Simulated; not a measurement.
## Single-point calculation, with input and output: ZrW15S32 (charge −1) (part 1 of 2)

- system: ZrW15S32 (defect cell, 48 atoms in the cell, total charge −1)
- method: DFT PBE, scalar-relativistic, plane waves, PAW, spin-polarised

The structure derives from a Materials Project entry. Figures and captions count atoms from 1; the log counts them from 0 in places.

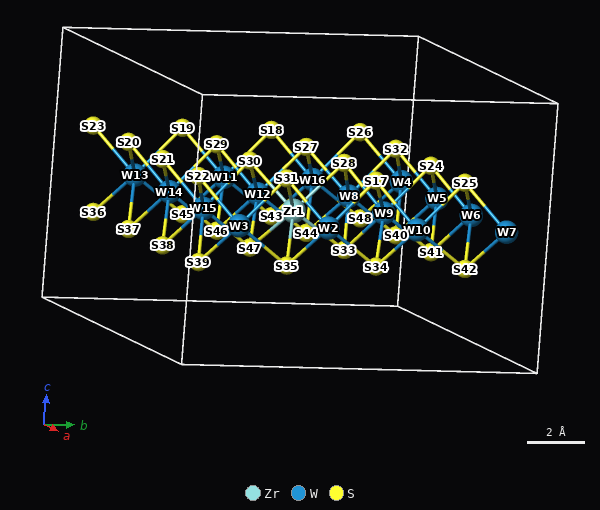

The structure (ball-and-stick view of the cell of the calculation, with the vacuum cut short, seen slightly off an axis; atoms are numbered from 1 in the order of the input). An atom can appear more than once, as a periodic image.

Key numbers

- outcome: converged
- electrons treated: 415
- free energy: −188862.3554 eV
- Fermi energy: 1.146 eV
- gap on the k-point mesh: 0.13 eV
- net moment of the cell: 0.94 μB
- integrated absolute moment: 1.09 μB
- largest force (length of the vector): 0.216 eV/Å
- hardware: 4 threads of Arm Neoverse V1, 24 GiB of memory available, shared host
- wall time: 3.4 min (CPU time 14 min)
- peak memory: 3.8 GiB

Remarks

The program warns: the state was not tested for a lower one. The cell is charged and computed with a neutralising background, so its energy and pressure depend on the cell and aren't those of a real crystal. So coarse a mesh can miss the band edges, so the true gap of this method can be much smaller, or zero. Spin–orbit coupling is left out, which matters for W. The k-point mesh is coarse for a cell of this size, so the results may not be converged.

Input file
```yaml
crystal:
  lattice:
    - [6.367032, 11.028024, 0.0]
    - [12.734065, 0.0, 0.0]
    - [1.591758, 2.757006, -16.950578]
  atoms:
    - { symbol: Zr, position: [0.6667123399, 0.4164568301, 5.55999e-05], spin: 0.2 }
    - { symbol: W, position: [0.921378034, 0.4145732109, -1.96693e-05] }
    - { symbol: W, position: [0.921391509, 0.163641857, 9.853e-06] }
    - { symbol: W, position: [0.1666016371, 0.9163352609, -2.39097e-05] }
    - { symbol: W, position: [0.4158559666, 0.9182209684, -1.75363e-05] }
    - { symbol: W, position: [0.6669935516, 0.9163305861, -2.53015e-05] }
    - { symbol: W, position: [0.9161325636, 0.9176553759, -2.03368e-05] }
    - { symbol: W, position: [0.4139343517, 0.671179769, 1.68942e-05] }
    - { symbol: W, position: [0.6648093285, 0.6711583016, 2.7331e-06] }
    - { symbol: W, position: [0.9161177589, 0.6658200809, -2.29028e-05] }
    - { symbol: W, position: [0.1666112702, 0.4167093107, -2.19976e-05] }
    - { symbol: W, position: [0.4139541078, 0.4145793379, 1.45552e-05] }
    - { symbol: W, position: [0.1684154746, 0.1656409808, -2.92559e-05] }
    - { symbol: W, position: [0.4158676718, 0.1656428445, -1.21349e-05] }
    - { symbol: W, position: [0.6648611509, 0.1636720291, -7.966e-06] }
    - { symbol: W, position: [0.1679588346, 0.6658373492, -1.51266e-05] }
    - { symbol: S, position: [0.8100371974, 0.5828249138, 0.092074917] }
    - { symbol: S, position: [0.0600712492, 0.5835882236, 0.0923306791] }
    - { symbol: S, position: [0.0631093264, 0.3323047751, 0.0924810051] }
    - { symbol: S, position: [0.3100472487, 0.0831812979, 0.0932618329] }
    - { symbol: S, position: [0.5594428865, 0.081110389, 0.092482756] }
    - { symbol: S, position: [0.8100761882, 0.0836759011, 0.0920839798] }
    - { symbol: S, position: [0.0631449272, 0.081109934, 0.0924938054] }
    - { symbol: S, position: [0.5593788145, 0.8360419453, 0.0924960206] }
    - { symbol: S, position: [0.810793626, 0.8328519185, 0.0923172239] }
    - { symbol: S, position: [0.0600999771, 0.8328601509, 0.0923263467] }
    - { symbol: S, position: [0.3109853105, 0.5828728167, 0.092084634] }
    - { symbol: S, position: [0.5547091087, 0.593874195, 0.0932949021], spin: 0.2 }
    - { symbol: S, position: [0.3082462973, 0.3322994954, 0.0925061112] }
    - { symbol: S, position: [0.554728616, 0.3277442511, 0.0932886292], spin: 0.2 }
    - { symbol: S, position: [0.8208175615, 0.3277354788, 0.0932812015], spin: 0.2 }
    - { symbol: S, position: [0.3082115175, 0.8360737312, 0.0925018384] }
    - { symbol: S, position: [0.6013331743, 0.5938043628, 0.906784982], spin: 0.2 }
    - { symbol: S, position: [0.8560569853, 0.5828306566, 0.9078880659] }
    - { symbol: S, position: [0.8673505382, 0.3277433001, 0.9067747884], spin: 0.2 }
    - { symbol: S, position: [0.1093475988, 0.0811319076, 0.9074781899] }
    - { symbol: S, position: [0.3567067051, 0.0831848163, 0.9066885544] }
    - { symbol: S, position: [0.6056809612, 0.0811403751, 0.9074826843] }
    - { symbol: S, position: [0.8561383624, 0.0837256915, 0.9079045901] }
    - { symbol: S, position: [0.3545151381, 0.8360153053, 0.907481878] }
    - { symbol: S, position: [0.6056439642, 0.8360106465, 0.907483849] }
    - { symbol: S, position: [0.8569643941, 0.8328584848, 0.9076307786] }
    - { symbol: S, position: [0.1062513234, 0.5835881874, 0.9076262178] }
    - { symbol: S, position: [0.3570731076, 0.5828354107, 0.9079303612] }
    - { symbol: S, position: [0.1093458272, 0.3323208925, 0.9074627783] }
    - { symbol: S, position: [0.3545358734, 0.3323142229, 0.9074774266] }
    - { symbol: S, position: [0.6013610085, 0.3277928302, 0.9067711231], spin: 0.2 }
    - { symbol: S, position: [0.1062769491, 0.832843153, 0.9076279343] }
magnetization:
  spin_polarized: true
total_charge: -1
basis:
  ecutwfc: 420
  fft_grid_basis: typed
kpoints:
  mp_grid: { grid: [1, 1, 1] }
hamiltonian:
  xc: pbe
  pseudopotentials: { kind: paw }
scf:
  occupations: { method: gaussian, width: 0.05 }
output:
  forces: true
  stress: false
  eigenvalues: true
  bader: true
  write_density: true
  volumetric_format: npy
  populations: true
```

Command:
```bash
dft run input.yaml --threads 4 --pin off --max-ram 10240MiB --backend cpu --events-out ev --progress --plain --runs-dir out
```

What the program printed
```
Engine: dft, aarch64-unknown-linux-gnu
Pseudopotentials: kind: paw
Pseudopotential: Zr, paw, valence charge 12, recommended cutoff 420 eV (normal), Zr.paw
Pseudopotential: W, paw, valence charge 14, recommended cutoff 420 eV (normal), W.paw
Pseudopotential: S, paw, valence charge 6, recommended cutoff 420 eV (normal), S.paw
Functional definition: PBE
  parameter kappa = 0.804
  parameter beta = 0.06672455060314922
  exchange = pbe_x(kappa = kappa, mu = beta*pi^2/3)
  correlation = pbe_c(beta = beta)
Crystal: 48 atoms, lattice volume = 2380.396 Å³
Basis set: ecut = 420 eV, 46563 PW (Γ), exchange–correlation on 180×180×240 points (8 copies of the dense FFT grid, shifted against one another)
Bands: 257, of which v1, the nominal top of the filled ones, is band 208 counted from 1 (207 counted from 0)
Symmetry: 1 space group operations
Space group: P1 (ITA 1), of the structure as read, at distance tolerance 1.3e-4 Å
Magnetic group: BNS 1.1 (UNI 1), of the structure as read, at distance tolerance 1.3e-4 Å
k-points: 1
Non-local potential: Zr, projectors of the file, l = 0: 3, l = 1: 2, l = 2: 2, l = 3: 2
Non-local potential: W, projectors of the file, l = 0: 3, l = 1: 2, l = 2: 2, l = 3: 1
Non-local potential: S, projectors of the file, l = 0: 2, l = 1: 2, l = 2: 2
PAW form: soft (Blöchl's): semilocal exchange-correlation on the pseudo side does not see the compensation charge
PAW one-centre angular grid: Zr, 590 points (default); XC on 64 Gauss nodes
PAW one-centre angular grid: W, 590 points (default); XC on 64 Gauss nodes
PAW one-centre angular grid: S, 110 points (default); XC on 64 Gauss nodes
Initial density: superposition of atomic densities (neutral atoms scaled as one to the charged cell's electrons: chi_scale 0, normalization atom)
Starting moments: Σ|m| = 1.4 μB on 7 of 48 sites
Initial wavefunctions: pseudopotential atomic-orbital guess
Functional: x = pbe(κ = 0.804, μ = 0.2195149727645171), c = pbe(β = 0.06672455060314922)
SCF iter   1: F=—  HF=-188863.219610 eV  |F-HF|=—  |Δ(HF+E_count)|=         —  Δρ=1.51e-2 (↑1.47e-2 ↓1.51e-2)  dr2=2.63e1  dr2_m=3.83e-2  M=0.329 μB ∫|m|=0.361 μB  β_m=0.30  ethr=3.10e-3  ⟨swp⟩=9.0  Hψ=2523  notcnv=0
Mixer restart at iter 1: flushing history
preconditioner: auto → LDOS  [metal: Δε(μ)=0.030 eV  Ē_g=8.787 eV  σ=0.050 eV  W_gap=0.33  n_scr=334 (ndim 8)  ℏωp=12.9 eV  f_vac=0.598  D(μ)=20.62/eV (n_scr^D=82)]
spin=Collinear: LDOS preconditioning applied to the charge; magnetization (m = ρ↑ − ρ↓) channel mixes plain (no charge-response kernel on spin).
SCF iter   2: F=—  HF=-188861.070595 eV  |F-HF|=—  |Δ(HF+E_count)|=    2.15e0  Δρ=8.75e-3 (↑8.51e-3 ↓8.75e-3)  dr2=6.39e0  dr2_m=1.95e-2  M=0.397 μB ∫|m|=0.430 μB  β_m=0.44  ethr=3.10e-3  ⟨swp⟩=3.0  Hψ=838  notcnv=0  defer=64
SCF iter   3: F=—  HF=-188862.089739 eV  |F-HF|=—  |Δ(HF+E_count)|=    1.02e0  Δρ=3.32e-3 (↑3.32e-3 ↓3.30e-3)  dr2=5.49e-1  dr2_m=3.64e-3  M=0.523 μB ∫|m|=0.553 μB  β_m=0.57  ethr=1.54e-3  ⟨swp⟩=3.0  Hψ=855  notcnv=0  defer=64
SCF iter   4: F=—  HF=-188862.354561 eV  |F-HF|=—  |Δ(HF+E_count)|=   2.65e-1  Δρ=1.23e-3 (↑1.14e-3 ↓1.23e-3)  dr2=1.94e-1  dr2_m=1.10e-3  M=0.657 μB ∫|m|=0.702 μB  β_m=0.53  ethr=1.32e-4  ⟨swp⟩=2.0  Hψ=912  notcnv=0  defer=64
SCF iter   5: F=—  HF=-188862.349917 eV  |F-HF|=—  |Δ(HF+E_count)|=   4.64e-3  Δρ=5.26e-4 (↑4.16e-4 ↓5.26e-4)  dr2=2.04e-2  dr2_m=7.92e-4  M=0.745 μB ∫|m|=0.808 μB  β_m=0.55  ethr=4.67e-5  ⟨swp⟩=2.0  Hψ=832  notcnv=0  defer=64
SCF iter   6: F=—  HF=-188862.351891 eV  |F-HF|=—  |Δ(HF+E_count)|=   1.97e-3  Δρ=3.12e-4 (↑2.52e-4 ↓3.12e-4)  dr2=6.25e-3  dr2_m=6.08e-4  M=0.810 μB ∫|m|=0.890 μB  β_m=0.58  ethr=4.91e-6  ⟨swp⟩=2.0  Hψ=801  notcnv=0  defer=64
SCF iter   7: F=—  HF=-188862.354422 eV  |F-HF|=—  |Δ(HF+E_count)|=   2.53e-3  Δρ=1.83e-4 (↑1.62e-4 ↓1.83e-4)  dr2=3.61e-3  dr2_m=3.34e-4  M=0.867 μB ∫|m|=0.966 μB  β_m=0.56  ethr=1.51e-6  ⟨swp⟩=2.0  Hψ=806  notcnv=0  defer=64
SCF iter   8: F=—  HF=-188862.355071 eV  |F-HF|=—  |Δ(HF+E_count)|=   6.49e-4  Δρ=9.34e-5 (↑9.19e-5 ↓9.34e-5)  dr2=6.86e-4  dr2_m=1.35e-4  M=0.900 μB ∫|m|=1.016 μB  β_m=0.56  ethr=8.70e-7  ⟨swp⟩=2.0  Hψ=805  notcnv=0  defer=64
SCF iter   9: F=—  HF=-188862.355273 eV  |F-HF|=—  |Δ(HF+E_count)|=   2.02e-4  Δρ=6.31e-5 (↑6.31e-5 ↓5.73e-5)  dr2=3.41e-4  dr2_m=5.24e-5  M=0.916 μB ∫|m|=1.042 μB  β_m=0.54  ethr=1.65e-7  ⟨swp⟩=3.0  Hψ=856  notcnv=0  defer=64
SCF iter  10: F=—  HF=-188862.355352 eV  |F-HF|=—  |Δ(HF+E_count)|=   7.82e-5  Δρ=3.79e-5 (↑3.36e-5 ↓3.79e-5)  dr2=1.10e-4  dr2_m=2.10e-5  M=0.926 μB ∫|m|=1.059 μB  β_m=0.49  ethr=8.21e-8  ⟨swp⟩=2.0  Hψ=805  notcnv=0  defer=64
SCF iter  11: F=—  HF=-188862.355369 eV  |F-HF|=—  |Δ(HF+E_count)|=   1.72e-5  Δρ=2.30e-5 (↑2.30e-5 ↓2.05e-5)  dr2=2.65e-5  dr2_m=7.80e-6  M=0.931 μB ∫|m|=1.068 μB  β_m=0.49  ethr=2.65e-8  ⟨swp⟩=2.0  Hψ=854  notcnv=0  defer=64
SCF iter  12: F=—  HF=-188862.355392 eV  |F-HF|=—  |Δ(HF+E_count)|=   2.34e-5  Δρ=1.32e-5 (↑1.32e-5 ↓9.74e-6)  dr2=2.12e-5  dr2_m=1.64e-6  M=0.935 μB ∫|m|=1.076 μB  β_m=0.39  ethr=6.39e-9  ⟨swp⟩=3.0  Hψ=905  notcnv=0  defer=64
SCF iter  13: F=—  HF=-188862.355395 eV  |F-HF|=—  |Δ(HF+E_count)|=   2.51e-6  Δρ=4.55e-6 (↑4.55e-6 ↓4.42e-6)  dr2=6.77e-7  dr2_m=3.13e-7  M=0.937 μB ∫|m|=1.080 μB  β_m=0.52  ethr=5.10e-9  ⟨swp⟩=2.0  Hψ=805  notcnv=0  defer=64
SCF iter  14: F=—  HF=-188862.355396 eV  |F-HF|=—  |Δ(HF+E_count)|=   1.48e-6  Δρ=2.77e-6 (↑2.46e-6 ↓2.77e-6)  dr2=1.16e-6  dr2_m=5.42e-8  M=0.938 μB ∫|m|=1.082 μB  β_m=0.52  ethr=1.63e-10  ⟨swp⟩=3.0  Hψ=1067  notcnv=0  defer=64
SCF iter  15: F=—  HF=-188862.355396 eV  |F-HF|=—  |Δ(HF+E_count)|=   1.94e-7  Δρ=1.57e-6 (↑1.38e-6 ↓1.57e-6)  dr2=2.34e-7  dr2_m=2.00e-8  M=0.938 μB ∫|m|=1.083 μB  β_m=0.53  ethr=1.63e-10  ⟨swp⟩=2.0  Hψ=805  notcnv=0  defer=64
SCF iter  16: F=—  HF=-188862.355397 eV  |F-HF|=—  |Δ(HF+E_count)|=   2.07e-7  Δρ=7.17e-7 (↑7.17e-7 ↓6.83e-7)  dr2=5.46e-8  dr2_m=4.91e-9  M=0.938 μB ∫|m|=1.083 μB  β_m=0.49  ethr=5.65e-11  ⟨swp⟩=2.0  Hψ=805  notcnv=0  defer=64
SCF iter  17: F=—  HF=-188862.355397 eV  |F-HF|=—  |Δ(HF+E_count)|=   3.83e-8  Δρ=3.03e-7 (↑2.69e-7 ↓3.03e-7)  dr2=6.79e-9  dr2_m=8.75e-10  M=0.938 μB ∫|m|=1.083 μB  β_m=0.56  ethr=1.32e-11  ⟨swp⟩=2.0  Hψ=851  notcnv=0  defer=64
SCF iter  18: F=-188862.355397 eV  HF=-188862.355397 eV  |F-HF|=5.70e-9  |Δ(HF+E_count)|=   1.25e-8  Δρ=1.86e-7 (↑1.86e-7 ↓1.78e-7)  dr2=8.28e-9  dr2_m=1.36e-10  M=0.938 μB ∫|m|=1.083 μB  ethr=1.64e-12  ⟨swp⟩=14.0  Hψ=2532  notcnv=0
SCF 1 converged in 18 iterations: F = -188862.355397 eV  dr2 = 8.28e-9
  greatest PAW one-centre occupation: 1.000 electrons in one spin orbital (limit 2), on the W atom at site 11 (counted from 0), in its partial waves of l = 0
```

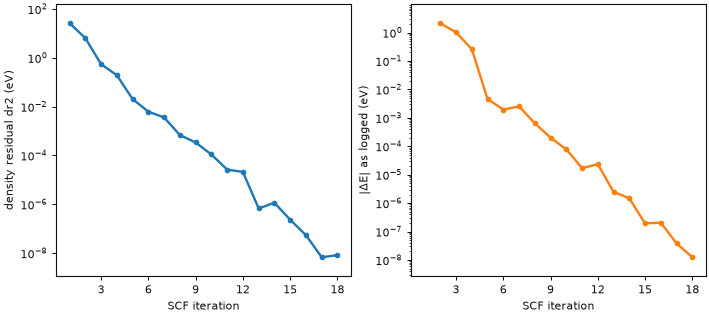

Convergence of the self-consistent field: density residual dr2 and size of the energy change against the SCF iteration. The residual falls almost steadily, with no more than small rises.

```
SCF converged after 18 iterations
Magnetization: 0.9382 μB (207.9691 up, 207.0309 down)
Absolute magnetization: 1.0862 μB (∫|ρ↑−ρ↓|, with the PAW one-centre terms)
Spin contamination: 0.0015 ħ² per cell (⟨S²⟩ above its minimum at these occupations)
Per-site moments (μB) at R_I (Å): [(0.08061175730939024, 1.0373313477934056), (0.045330785755176184, 0.9903190145680004), (0.045265765655163985, 0.9903042518718949), (0.004460774607372578, 0.9900986023055902), (0.002945828081591141, 0.9942397326787702), (0.00445822698403267, 0.9901126109027629), (0.005929906568982857, 0.992534305718286), (0.045321285001706596, 0.9903763685284991), (0.04526040526415267, 0.9903788300293292), (0.005927611291436191, 0.9926112581712554), (0.004464353181630713, 0.9901249398746853), (0.04540923321567887, 0.9903059295542065), (0.002952482640972078, 0.9942736355715422), (0.0029451315703091776, 0.994225749914114), (0.04525615371050249, 0.9902760678871853), (0.0059205502830443546, 0.9925858344762528), (0.0008199159708050902, 0.9926112581712554), (0.0015721762760311025, 0.9966330806595594), (0.0020614173977943234, 0.9901249398746853), (-0.0006948396617867868, 0.994225749914114), (0.0020592349150776947, 0.9901459665904613), (0.0008113177314792696, 0.992534305718286), (0.0020631576845318925, 0.9901739152025018), (0.002061301617225401, 0.9901869633562654), (0.0015639981003862516, 0.9966106448997213), (0.0015661037720659902, 0.996657770612227), (0.0008195951420036297, 0.9926206137913823), (0.013472066326151156, 0.9915289241205935), (0.0020658077823610768, 0.9901932358802273), (0.013474620700808978, 0.9915599919120061), (0.013445718825000683, 0.991549780243334), (0.0020614724386101664, 0.9900986023055902), (0.01348728268591766, 0.991343034910565), (0.0008173484230079329, 0.9926447446401853), (0.013463627543418604, 0.9913978742927004), (0.0020627462330584786, 0.9901567976009683), (-0.0006953829780532563, 0.9942745162494225), (0.0020647916903294553, 0.9901757967911026), (0.0008114617169688456, 0.9925740282199075), (0.002063361171863498, 0.990120028753354), (0.002062683776127177, 0.9901126109027629), (0.0015618532387207198, 0.9966140343880833), (0.0015713857398415025, 0.9966289125782662), (0.0008181056996399556, 0.9925858344762528), (0.0020668240219390154, 0.9901864846231364), (0.0020636798971308302, 0.9901773335286637), (0.01347095704391558, 0.9914048990284385), (0.0015648009432100093, 0.9966989585995836)]
Free energy (F): -188862.355397 eV
Harris-Foulkes:  -188862.355397 eV  (|F-HF|=5.70e-9)
Internal energy: -188862.350466 eV  (E = F + TS)
E sigma→0 (E₀):  -188862.352931 eV
Entropy (-TS):   -0.004931 eV (-0.103 meV/atom)
Fermi energy:    1.146147 eV
--- Per-component energies (eV) ---
  E_band       = -7061.149798
  E_kinetic    = 10557.425861
  E_local      = -196080.143092  (includes V_loc(G=0)·N_el)
  E_nonlocal   = 996.507539
  E_hartree    = 93092.983770
  E_xc         = -7298.152369
  E_vxc        = -6603.901094  (∫ρ·V_xc dr)
  E_paw        = -150602.131359  (= ΣΔE_a)
  E_vpaw       = -2117.007251  (= ΣTr[D̂ρ^β])
  E_aug_tail   = -0.000888  (compensation charges beyond the density's cutoff)
  E_ewald      = 60471.160072
  E_smearing   = -0.004931  (= −TS)
  E_closure    = -0.000000  (closes the sum)
  E_deformation_potential = -6.391576  (in the stress; not in F)
  Σ components = -188862.355397   (vs F -188862.355397, Δ=0.00e0)
```
